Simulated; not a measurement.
# LaZrN2: one candidate of a structure search, part 3 of 3

Where does this trial cell of LaZrN2 go when cell and atoms are let free?

DFT PBE, scalar-relativistic, plane waves, PAW.

## (4) Spin check on a coarse mesh

File input.yaml:

```yaml
crystal:
  lattice:
    - [3.3480306613, 0.0, 0.0]
    - [-1.6740153307, 2.8994796054, 0.0]
    - [0.0, 0.0, 6.1934049438]
  atoms:
    - { symbol: La, position: [0.0, 0.0, 0.0] }
    - { symbol: Zr, position: [0.0, 0.0, 0.5], spin: 1.0 }
    - { symbol: "N", position: [0.6666666667, 0.3333333333, 0.7014729347] }
    - { symbol: "N", position: [0.3333333333, 0.6666666667, 0.2985270653] }
basis:
  ecutwfc: 420
kpoints:
  mp_grid: { grid: [6, 6, 4] }
hamiltonian:
  xc: pbe
scf:
  occupations: { method: gaussian, width: 0.1 }
  lower_state_search: "off"
output:
  forces: true
  stress: true
  eigenvalues: true
  populations: true
magnetization:
  spin_polarized: true
```

Command:

```bash
> dft run input.yaml --threads 1 --pin off --max-ram 2560MiB --backend cpu --events-out ev --progress --plain --runs-dir out
```

Log, shortened:

```text
[...]
SCF converged after 16 iterations
Magnetization: -0.0000 μB (16.5000 up, 16.5000 down)
Absolute magnetization: 0.0000 μB (∫|ρ↑−ρ↓|, with the PAW one-centre terms)
Spin contamination: 0.0000 ħ² per cell (⟨S²⟩ above its minimum at these occupations)
[...]
       -0.000000      -0.110355       0.000000
        0.000000       0.000000      -0.017614
  P = ⅓ Tr σ = -0.0794 GPa (-0.794 kbar)
--- Band table (eV; the first three rows and the last of 48) ---
[... band rows left out ...]
[...]
--- Löwdin populations: 4 sites ---
  site symbol       q [e]    m [muB]
     0     La     10.5892    -0.0000
     1     Zr     10.9264    -0.0000
     2      N      5.6931    -0.0000
     3      N      5.6931    -0.0000
  spilling = 0.002979 (of n_electrons = 33.000000)
```

Run time: 9.3 s. Hardware: 1 thread of Intel Xeon at 2.70GHz, shared host; peak memory 0.42 GiB.

Per atom:

```tsv
atom	Löwdin electrons
La1	10.59
Zr2	10.93
N3	5.69
N4	5.69
```

The same cell is solved with trial moments on Zr. The largest site moment that stays is 0.00 μB and the cell's total 0.00 μB. The workflow keeps spin only above 0.25 μB on a site, so the next run goes without spin.

## (5) Relaxation on the finer mesh

The end of the coarse run is made exact in the group found at a tolerance of 0.06 Å and reduced to its primitive cell.

File input.yaml:

```yaml
crystal:
  lattice:
    - [3.3480306613, 0.0, 0.0]
    - [-1.6740153307, 2.8994796054, 0.0]
    - [0.0, 0.0, 6.1934049438]
  atoms:
    - { symbol: La, position: [0.0, 0.0, 0.0] }
    - { symbol: Zr, position: [0.0, 0.0, 0.5] }
    - { symbol: "N", position: [0.6666666667, 0.3333333333, 0.7014729347] }
    - { symbol: "N", position: [0.3333333333, 0.6666666667, 0.2985270653] }
basis:
  ecutwfc: 420
kpoints:
  mp_grid: { grid: [18, 18, 8] }
hamiltonian:
  xc: pbe
scf:
  occupations: { method: gaussian, width: 0.1 }
output:
  forces: true
  stress: true
  eigenvalues: true
  write_density: true
  write_potential: true
  elf: true
  volumetric_format: npy
relax:
  adjacent_minimum: "off"
  f_tol: 0.01
  max_steps: 80
  cell: { stress_tol: 0.05 }
```

Command:

```bash
> dft run input.yaml --threads 1 --pin off --max-ram 2560MiB --backend cpu --events-out ev --progress --plain --runs-dir out
```

Log:

```text
Warning: RAYON_NUM_THREADS=1 ignored (pool sized by the plan → 1); use --threads N
[... 10 set-up lines as earlier in the session ...]
Crystal: 4 atoms, lattice volume = 60.123 Å³
Basis set: ecut = 420 eV, 1185 PW (Γ), exchange–correlation on 48×48×90 points (8 copies of the dense FFT grid, shifted against one another)
Bands: 21, of which v1, the nominal top of the filled ones, is band 17 counted from 1 (16 counted from 0)
[... 1 set-up line as earlier in the session ...]
Space group: P-3m1 (ITA 164), of the structure as read, at distance tolerance 3.9e-5 Å
k-points: 266 of 2592
[... 10 set-up lines as earlier in the session ...]
SCF iter   1: F=—  HF=-11206.812270 eV  |F-HF|=—  |Δ(HF+E_count)|=         —  Δρ=4.53e-3  dr2=4.22e-2  ethr=1.77e-3  ⟨swp⟩=4.0  Hψ=23710  notcnv=0
preconditioner: auto → Kerker (q_TF=auto, 2.469 Å⁻¹)  [metal: Δε(μ)=0.009 eV  Ē_g=10.038 eV  σ=0.100 eV  W_gap=0.05  n_scr=22 (ndim 8)  ℏωp=23.0 eV  f_vac=0.000  D(μ)=1.31/eV (n_scr^D=2)]
SCF iter   2: F=—  HF=-11206.807133 eV  |F-HF|=—  |Δ(HF+E_count)|=   5.14e-3  Δρ=2.67e-3  dr2=1.52e-2  ethr=1.28e-4  ⟨swp⟩=1.9  Hψ=8503  notcnv=0  defer=52
SCF iter   3: F=—  HF=-11206.804393 eV  |F-HF|=—  |Δ(HF+E_count)|=   2.74e-3  Δρ=6.37e-4  dr2=4.91e-4  ethr=4.62e-5  ⟨swp⟩=2.1  Hψ=8389  notcnv=0  defer=52
SCF iter   4: F=—  HF=-11206.804332 eV  |F-HF|=—  |Δ(HF+E_count)|=   6.02e-5  Δρ=5.03e-4  dr2=1.77e-4  ethr=1.49e-6  ⟨swp⟩=2.0  Hψ=9349  notcnv=0  defer=52
SCF iter   5: F=—  HF=-11206.804303 eV  |F-HF|=—  |Δ(HF+E_count)|=   2.96e-5  Δρ=1.29e-4  dr2=1.12e-5  ethr=5.36e-7  ⟨swp⟩=2.0  Hψ=7714  notcnv=0  defer=52
SCF iter   6: F=—  HF=-11206.804286 eV  |F-HF|=—  |Δ(HF+E_count)|=   1.68e-5  Δρ=2.67e-5  dr2=5.39e-7  ethr=3.41e-8  ⟨swp⟩=2.0  Hψ=8179  notcnv=0  defer=59
SCF iter   7: F=-11206.804286 eV  HF=-11206.804286 eV  |F-HF|=1.16e-8  |Δ(HF+E_count)|=   2.08e-7  Δρ=7.70e-6  dr2=4.42e-8  ethr=3.03e-10  ⟨swp⟩=11.0  Hψ=42564  notcnv=0
SCF 1 converged in 7 iterations: F = -11206.804286 eV  dr2 = 4.42e-8
relax step   1: F+E_penalty+E_count = -11206.80428611 eV  Δ(F+E_penalty+E_count) = +0.000e0 eV  max|allowed force component| = 1.897e-2 eV/Å  Δτ_max = 0.0000 Å  P = -0.122 GPa  Ω = 60.123 Å³  (7 SCF iters, dr2 threshold 1.00e-7 eV, accepted)
Crystal: 4 atoms, lattice volume = 60.058 Å³
[... 2 set-up lines as earlier in the session ...]
iter 1 solved again at ethr=4.01e-6 eV; its pass at ethr=3.10e-3 eV (dr2=1.32e-3 eV) is discarded
SCF iter   1: F=—  HF=-11206.804172 eV  |F-HF|=—  |Δ(HF+E_count)|=         —  Δρ=1.04e-3  dr2=1.34e-3  ethr=4.01e-6  ⟨swp⟩=2.1  Hψ=40087  notcnv=0
preconditioner: auto → Kerker (q_TF=auto, 2.469 Å⁻¹)  [metal: Δε(μ)=0.006 eV  Ē_g=9.976 eV  σ=0.100 eV  W_gap=0.03  n_scr=22 (ndim 8)  ℏωp=23.0 eV  f_vac=0.000  D(μ)=1.38/eV (n_scr^D=4)]
SCF iter   2: F=—  HF=-11206.803967 eV  |F-HF|=—  |Δ(HF+E_count)|=   2.05e-4  Δρ=6.18e-4  dr2=4.80e-4  ethr=4.01e-6  ⟨swp⟩=1.2  Hψ=5630  notcnv=0
SCF iter   3: F=—  HF=-11206.803847 eV  |F-HF|=—  |Δ(HF+E_count)|=   1.20e-4  Δρ=1.11e-4  dr2=1.37e-5  ethr=1.46e-6  ⟨swp⟩=2.7  Hψ=9662  notcnv=0
SCF iter   4: F=—  HF=-11206.803828 eV  |F-HF|=—  |Δ(HF+E_count)|=   1.92e-5  Δρ=3.06e-5  dr2=4.57e-7  ethr=4.15e-8  ⟨swp⟩=2.5  Hψ=9491  notcnv=0
SCF iter   5: F=-11206.803828 eV  HF=-11206.803828 eV  |F-HF|=6.87e-9  |Δ(HF+E_count)|=   1.59e-7  Δρ=6.03e-6  dr2=3.06e-8  ethr=6.80e-10  ⟨swp⟩=10.4  Hψ=44806  notcnv=0
SCF 2 converged in 5 iterations: F = -11206.803828 eV  dr2 = 3.06e-8
relax step   2: F+E_penalty+E_count = -11206.80382837 eV  Δ(F+E_penalty+E_count) = +4.577e-4 eV  max|allowed force component| = 4.472e-2 eV/Å  Δτ_max = 0.0015 Å  P = -0.063 GPa  Ω = 60.058 Å³  energy of the carried Pulay correction = +1.169e-4 eV  (5 SCF iters, dr2 threshold 2.24e-7 eV, rejected (line search))
Crystal: 4 atoms, lattice volume = 60.082 Å³
iter 1 solved again at ethr=1.45e-6 eV; its pass at ethr=3.10e-3 eV (dr2=4.79e-4 eV) is discarded
SCF iter   1: F=—  HF=-11206.804735 eV  |F-HF|=—  |Δ(HF+E_count)|=         —  Δρ=6.42e-4  dr2=5.06e-4  ethr=1.45e-6  ⟨swp⟩=2.2  Hψ=39909  notcnv=0
preconditioner: auto → Kerker (q_TF=auto, 2.469 Å⁻¹)  [metal: Δε(μ)=0.007 eV  Ē_g=9.987 eV  σ=0.100 eV  W_gap=0.04  n_scr=22 (ndim 8)  ℏωp=23.0 eV  f_vac=0.000  D(μ)=1.35/eV (n_scr^D=2)]
SCF iter   2: F=—  HF=-11206.804656 eV  |F-HF|=—  |Δ(HF+E_count)|=   7.86e-5  Δρ=3.78e-4  dr2=1.76e-4  ethr=1.45e-6  ⟨swp⟩=1.2  Hψ=5633  notcnv=0
SCF iter   3: F=—  HF=-11206.804613 eV  |F-HF|=—  |Δ(HF+E_count)|=   4.30e-5  Δρ=1.16e-4  dr2=1.30e-5  ethr=5.34e-7  ⟨swp⟩=2.5  Hψ=9663  notcnv=0
SCF iter   4: F=—  HF=-11206.804593 eV  |F-HF|=—  |Δ(HF+E_count)|=   2.03e-5  Δρ=4.82e-5  dr2=1.41e-6  ethr=3.93e-8  ⟨swp⟩=2.0  Hψ=7975  notcnv=0
SCF iter   5: F=—  HF=-11206.804593 eV  |F-HF|=—  |Δ(HF+E_count)|=   1.92e-7  Δρ=1.38e-5  dr2=8.19e-8  ethr=4.26e-9  ⟨swp⟩=2.0  Hψ=7702  notcnv=0
SCF iter   6: F=—  HF=-11206.804593 eV  |F-HF|=—  |Δ(HF+E_count)|=   3.71e-8  Δρ=2.62e-6  dr2=5.90e-9  ethr=2.48e-10  ⟨swp⟩=2.1  Hψ=9404  notcnv=0
SCF iter   7: F=—  HF=-11206.804593 eV  |F-HF|=—  |Δ(HF+E_count)|=   1.23e-9  Δρ=4.58e-7  dr2=1.63e-10  ethr=1.79e-11  ⟨swp⟩=2.1  Hψ=8570  notcnv=0
SCF iter   8: F=-11206.804593 eV  HF=-11206.804593 eV  |F-HF|=9.09e-12  |Δ(HF+E_count)|=  4.91e-11  Δρ=1.27e-7  dr2=1.85e-11  ethr=1.00e-12  ⟨swp⟩=6.3  Hψ=29276  notcnv=0
SCF 3 converged in 8 iterations: F = -11206.804593 eV  dr2 = 1.85e-11
relax step   3: F+E_penalty+E_count = -11206.80459256 eV  Δ(F+E_penalty+E_count) = -3.064e-4 eV  max|allowed force component| = 1.281e-2 eV/Å  Δτ_max = 0.0016 Å  P = -0.035 GPa  Ω = 60.082 Å³  energy of the carried Pulay correction = +7.408e-5 eV  (8 SCF iters, accepted)
Crystal: 4 atoms, lattice volume = 60.079 Å³
iter 1 solved again at ethr=1.23e-8 eV; its pass at ethr=3.10e-3 eV (dr2=4.07e-6 eV) is discarded
SCF iter   1: F=—  HF=-11206.804632 eV  |F-HF|=—  |Δ(HF+E_count)|=         —  Δρ=7.98e-5  dr2=4.23e-6  ethr=1.23e-8  ⟨swp⟩=2.3  Hψ=36366  notcnv=0
preconditioner: auto → Kerker (q_TF=auto, 2.469 Å⁻¹)  [metal: Δε(μ)=0.005 eV  Ē_g=9.983 eV  σ=0.100 eV  W_gap=0.03  n_scr=22 (ndim 8)  ℏωp=23.0 eV  f_vac=0.000  D(μ)=1.35/eV (n_scr^D=2)]
SCF iter   2: F=—  HF=-11206.804611 eV  |F-HF|=—  |Δ(HF+E_count)|=   2.08e-5  Δρ=4.54e-5  dr2=1.54e-6  ethr=1.23e-8  ⟨swp⟩=2.6  Hψ=7598  notcnv=0
SCF iter   3: F=—  HF=-11206.804611 eV  |F-HF|=—  |Δ(HF+E_count)|=   1.74e-7  Δρ=2.55e-5  dr2=4.26e-7  ethr=4.67e-9  ⟨swp⟩=2.1  Hψ=7494  notcnv=0
SCF iter   4: F=—  HF=-11206.804611 eV  |F-HF|=—  |Δ(HF+E_count)|=   7.32e-8  Δρ=5.11e-6  dr2=1.25e-8  ethr=1.29e-9  ⟨swp⟩=2.0  Hψ=7956  notcnv=0
SCF iter   5: F=-11206.804611 eV  HF=-11206.804611 eV  |F-HF|=7.64e-11  |Δ(HF+E_count)|=   2.68e-9  Δρ=8.77e-7  dr2=6.17e-10  ethr=3.11e-11  ⟨swp⟩=7.1  Hψ=32610  notcnv=0
SCF 4 converged in 5 iterations: F = -11206.804611 eV  dr2 = 6.17e-10
relax step   4: F+E_penalty+E_count = -11206.80461065 eV  Δ(F+E_penalty+E_count) = -1.809e-5 eV  max|allowed force component| = 2.527e-3 eV/Å  Δτ_max = 0.0012 Å  P = -0.010 GPa  Ω = 60.079 Å³  energy of the carried Pulay correction = +7.961e-5 eV  (5 SCF iters, dr2 threshold 1.03e-8 eV, accepted)
[... 1 set-up line as earlier in the session ...]
iter 1 solved again at ethr=1.03e-8 eV; its pass at ethr=3.10e-3 eV (dr2=3.41e-6 eV) is discarded
SCF iter   1: F=—  HF=-11206.804552 eV  |F-HF|=—  |Δ(HF+E_count)|=         —  Δρ=8.88e-6  dr2=5.06e-9  ethr=1.03e-8  ⟨swp⟩=4.3  Hψ=45466  notcnv=0
SCF iter   2: F=—  HF=-11206.804532 eV  |F-HF|=—  |Δ(HF+E_count)|=   2.02e-5  Δρ=4.81e-6  dr2=1.55e-9  ethr=1.53e-11  ⟨swp⟩=2.4  Hψ=10176  notcnv=0
SCF iter   3: F=—  HF=-11206.804532 eV  |F-HF|=—  |Δ(HF+E_count)|=   9.74e-9  Δρ=7.49e-7  dr2=2.51e-10  ethr=4.69e-12  ⟨swp⟩=2.0  Hψ=7984  notcnv=0
SCF iter   4: F=-11206.804532 eV  HF=-11206.804532 eV  |F-HF|=3.64e-12  |Δ(HF+E_count)|=  7.82e-11  Δρ=1.83e-7  dr2=1.86e-11  ethr=1.00e-12  ⟨swp⟩=5.6  Hψ=30788  notcnv=0
SCF 5 converged in 4 iterations: F = -11206.804532 eV  dr2 = 1.86e-11
relax step   5: F+E_penalty+E_count = -11206.80453219 eV  Δ(F+E_penalty+E_count) = +7.846e-5 eV  max|allowed force component| = 2.503e-3 eV/Å  Δτ_max = 0.0000 Å  P = -0.012 GPa  Ω = 60.079 Å³  stress off target by 2.17e-2 GPa  SCF on the basis re-selected at this cell (its energy is not comparable with the rows above)  (4 SCF iters)
basis re-selected at this cell: Δ(F+E_penalty+E_count) = +7.846e-5 eV, ΔP = -0.002 GPa vs the last step (what re-selecting the basis moved, of the pressure what is left beyond the Pulay correction that the steps carried, after the strain that the cell walked since its last selection, with what the two solves' SCF thresholds leave and, on support functions, any second-order correction that the steps lacked; it is no measure of the basis error at this ecutwfc). This SCF's stress stands 2.17e-2 GPa from its target on what of the cell is left free (relax.cell.stress_tol is 5.00e-2 GPa) and its largest allowed force component is 2.50e-3 eV/Å (relax.f_tol is 1.00e-2 eV/Å): within both
SCF converged after 4 iterations
Free energy (F): -11206.804532 eV
Harris-Foulkes:  -11206.804532 eV  (|F-HF|=3.64e-12)
Internal energy: -11206.797766 eV  (E = F + TS)
E sigma→0 (E₀):  -11206.801149 eV
Entropy (-TS):   -0.006766 eV (-1.692 meV/atom)
Fermi energy:    14.505986 eV
--- Per-component energies (eV) ---
  E_band       = -30.926547
  E_kinetic    = 788.784375
  E_local      = -1173.416165  (includes V_loc(G=0)·N_el)
  E_nonlocal   = 263.828441
  E_hartree    = 382.802711
  E_xc         = -424.572567
  E_vxc        = -495.817614  (∫ρ·V_xc dr)
  E_paw        = -8623.408543  (= ΣΔE_a)
  E_vpaw       = -179.911205  (= ΣTr[D̂ρ^β])
  E_aug_tail   = 0.000195  (compensation charges beyond the density's cutoff)
  E_ewald      = -2420.816212
  E_smearing   = -0.006766  (= −TS)
  E_closure    = -0.000000  (closes the sum)
  Σ components = -11206.804532   (vs F -11206.804532, Δ=0.00e0)
--- Forces (eV/Å), atoms counted from 1 ---
  atom   1  La     0.00000000    -0.00000000     0.00000000
  atom   2  Zr    -0.00000000     0.00000000     0.00000000
  atom   3  N      0.00000000    -0.00000000     0.00250313
  atom   4  N     -0.00000000     0.00000000    -0.00250313
  max |Σ_I F_I| component: 3.70e-17 eV/Å
--- Stress (GPa, compression-positive) ---
       -0.021691       0.000000      -0.000000
        0.000000      -0.021691       0.000000
       -0.000000       0.000000       0.006408
  P = ⅓ Tr σ = -0.0123 GPa (-0.123 kbar)
--- Band table (eV; the first three rows and the last of 266) ---
  k-point 0: bands = ["-34.4868", "-17.9066", "-12.7222", "-12.2507", "-12.2507", "-2.3252", "-0.2896", "-0.2896", "0.4385", "2.8278", "9.7686", "10.9410", "10.9410", "13.1771", "13.2289", "13.4192", "13.4192", "16.2297", "16.2297", "16.2846", "16.7601"]
  k-point 1: bands = ["-34.4868", "-17.9085", "-12.7147", "-12.2507", "-12.2507", "-2.3869", "-0.2902", "-0.2902", "0.5549", "2.7385", "9.8767", "10.9669", "10.9669", "12.8829", "13.3505", "13.3505", "13.5218", "16.2511", "16.2511", "16.2850", "16.8257"]
  k-point 2: bands = ["-34.4868", "-17.9131", "-12.6965", "-12.2506", "-12.2506", "-2.5242", "-0.2917", "-0.2917", "0.8585", "2.4908", "10.1669", "11.0336", "11.0336", "12.4870", "13.1881", "13.1881", "13.9562", "16.2805", "16.3001", "16.3001", "16.7790"]
  k-point 265: bands = ["-34.4168", "-17.3788", "-12.6829", "-12.6829", "-12.5094", "-2.4468", "-2.4468", "-1.3006", "1.6928", "1.6928", "10.2863", "10.2863", "11.5717", "11.5717", "11.9821", "12.3064", "16.4496", "16.4496", "16.5564", "16.6514", "17.2848"]
--- Relaxed structure (4 steps of the walk, 3 accepted, 1 SCFs on fresh bases) ---
  F+E_penalty+E_count = -11206.80453219 eV   max|allowed force component| = 2.503e-3 eV/Å   (the final SCF, on the basis selected at the relaxed cell)
  cell:  # Å, volume = 60.0789 Å³
    - [3.3442576576831224, 2.883492501936247e-11, -6.583804348910025e-34]
    - [-1.672128828866533, 2.8962120883398095, 3.2919021745041744e-34]
    - [-1.2179149633970626e-33, -8.138000335152243e-85, 6.2028552613492405]
  atoms:
    - { symbol: La, position: [3.589888725467499e-36, 1.0378640127165106e-36, 0.0] }
    - { symbol: Zr, position: [4.995218118611449e-36, -3.4595467096715007e-37, 0.5] }
    - { symbol: N, position: [0.6666666666666667, 0.3333333333333333, 0.701022972772764] }
    - { symbol: N, position: [0.33333333333333326, 0.6666666666666666, 0.298977027227236] }
```

Run time: 2 min. Hardware: 1 thread of Intel Xeon at 2.70GHz, shared host; peak memory 0.63 GiB.

Step by step:

```csv
step,E - E(step 1) (eV/cell),largest force component (eV/Å),pressure (GPa),volume (Å³)
1,0.0000,0.0190,-0.12,60.12
2,0.0005,0.0447,-0.06,60.06
3,-0.0003,0.0128,-0.03,60.08
4,-0.0003,0.0025,-0.01,60.08
5,-0.0002,0.0025,-0.01,60.08
```

Step 1 is the start. Step 5 repeats the geometry before it on a plane-wave basis chosen anew for that cell, so its energy need not be comparable with the rows above. Step 2 was tried and not accepted.

|  | before | after | change |
| --- | --- | --- | --- |
| a (Å) | 3.348 | 3.344 | -0.1 % |
| b (Å) | 3.348 | 3.344 | -0.1 % |
| c (Å) | 6.193 | 6.203 | +0.2 % |
| volume (Å³/atom) | 15.03 | 15.02 | -0.1 % |
| shortest distance (Å) | 2.301 | 2.298 | -0.1 % |
| space group (0.01 Å) | P-3m1 | P-3m1 | same |

Forces and stress were held to the start's 12 operations: a distortion of lower symmetry was not tested.

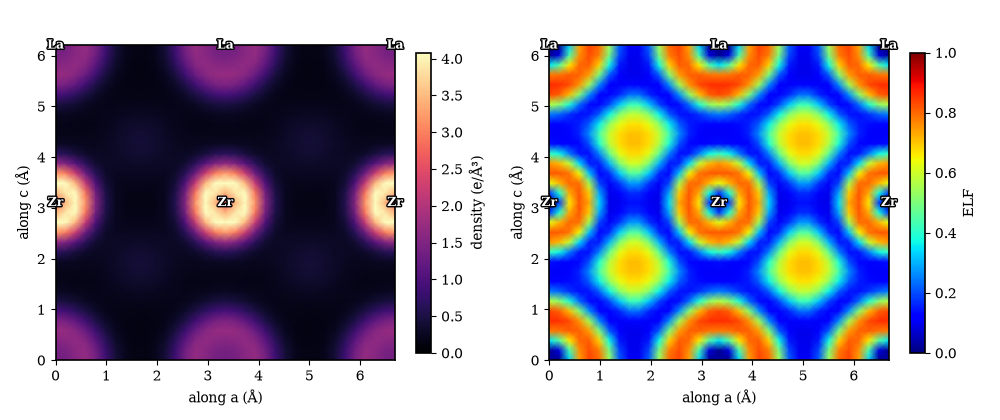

Density (left) and ELF (right) in a lattice plane of the grid's cell (edges 3.34 and 6.20 Å, at 0.000 of the third edge), which holds La and Zr. Only atoms in the plane are labelled. Both are smooth fields of the valence electrons: close to the nuclei they are not physical.

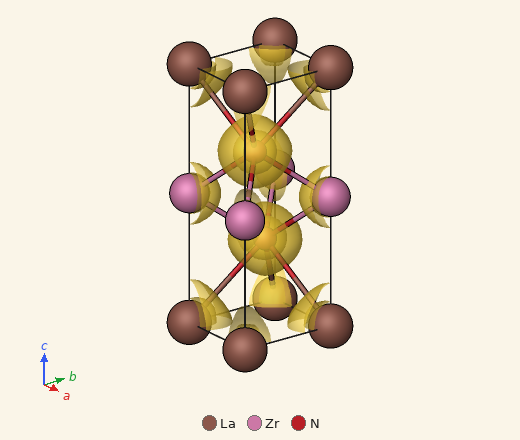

Surface of ELF = 0.77, drawn in one cell.

Outside the cores ELF peaks at 0.83 in the shell around N, 0.7 Å from N.

## (6) Summary of results

This closing draws on all 3 parts. Changes of volume or cell count from the first structure of part 1.

| quantity | value |
| --- | --- |
| symmetry at the end (tolerance 0.05 Å) | space group P-3m1 (No. 164) |
| conventional cell | a = 3.344 Å, b = 3.344 Å, c = 6.203 Å, α = 90.00°, β = 90.00°, γ = 120.00° |
| volume | 15.02 Å³/atom |
| energy over the elements (uncorrected; H, N, O, F and Cl as molecules) | -1.21 eV/atom |
| gap on the mesh | none (metal) |

What this shows: The space group P-3m1 (No. 164) is kept, and the volume per atom shrinks by 14.6 % from the first guess. A negative formation energy is needed for stability but isn't enough; other structures and compounds were not set against it here. No finished test with a distortion of lower symmetry is shown, so the end may be a saddle point. The runs treat La without spin-orbit coupling. A spin-polarised run here lost its starting moments, which speaks against magnetism, though one start doesn't rule it out. Other magnetic orders were not searched.
